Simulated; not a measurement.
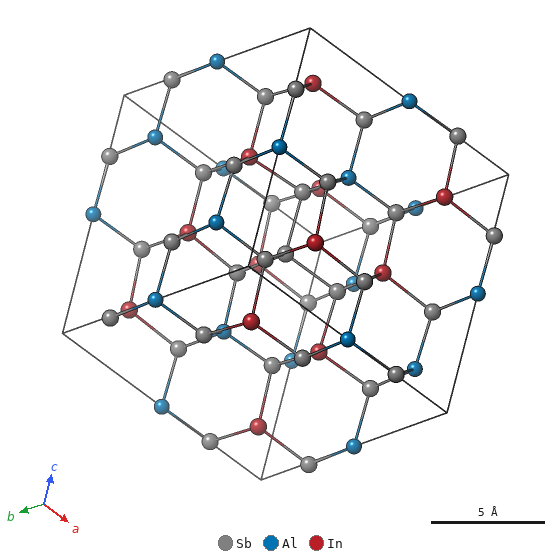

This ball-and-stick model is shown from a general direction. The parallelepiped is the supercell. The host is AlInSb₂, in a cell of 32 sites, and the cell carries a charge of +2.

What imperfection does the supercell contain?

Answer. Antimony on an aluminium site (an antisite). It is bonded to four Sb in a tetrahedral arrangement at about 2.9 Å.

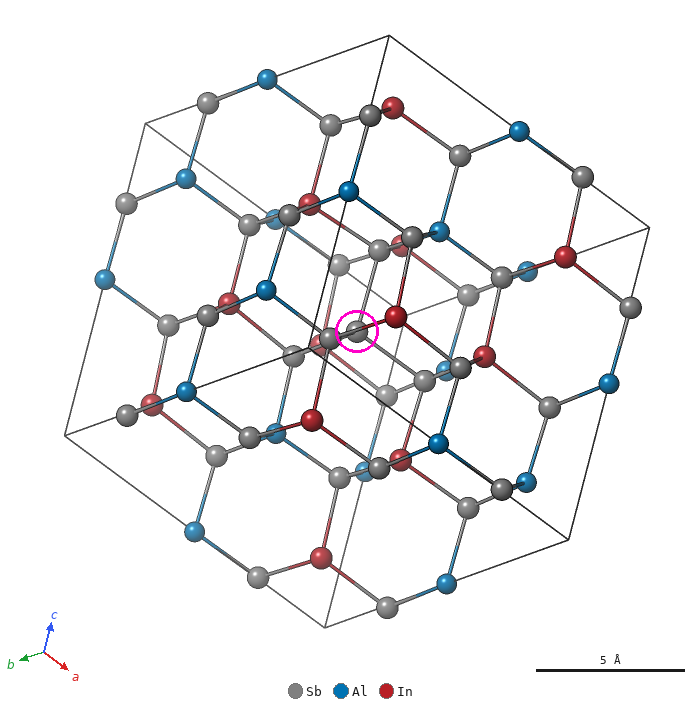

The same cell with a ring at the defect's site.

The atoms were relaxed in the host's cell with DFT PBE, scalar-relativistic, plane waves, PAW.

The PBE relaxation behind this took 74 s of wall time on 4 threads of Intel Xeon Platinum 8488C (Sapphire Rapids). Shared machine; development build.
